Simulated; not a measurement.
# The crystal structure of CdAg

CdAg in the cubic space group Pm3̄m; a = 3.310 Å. Cell and atoms were relaxed with PBEsol.

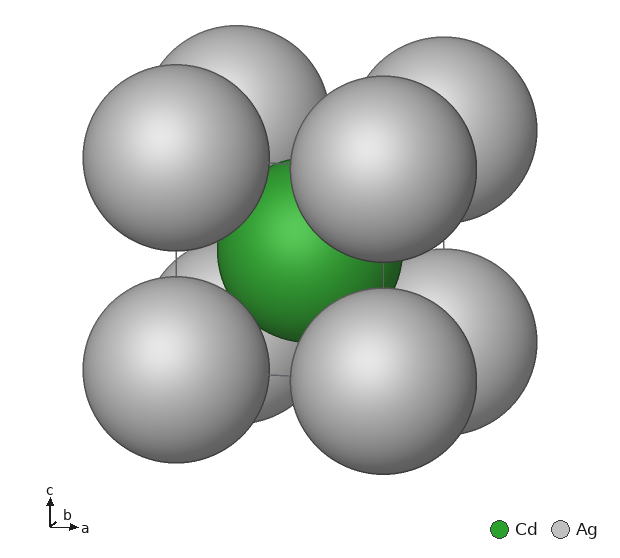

Balls are drawn so that nearest neighbours touch.

Around each Cd lie eight Ag, at the corners of a regular cube, 2.87 Å away. Each Ag has eight Cd neighbours, 2.87 Å away, at the corners of a regular cube.

With 1 formula unit in a cell of 36.3 Å³ the density is 10.09 g/cm³.

Run time: 2.8 s on 4 threads of Intel Xeon Platinum 8488C (Sapphire Rapids), shared host (cell relaxation, PBEsol, CdAg, 2 atoms, k-mesh 12×12×12, cutoff 420 eV).
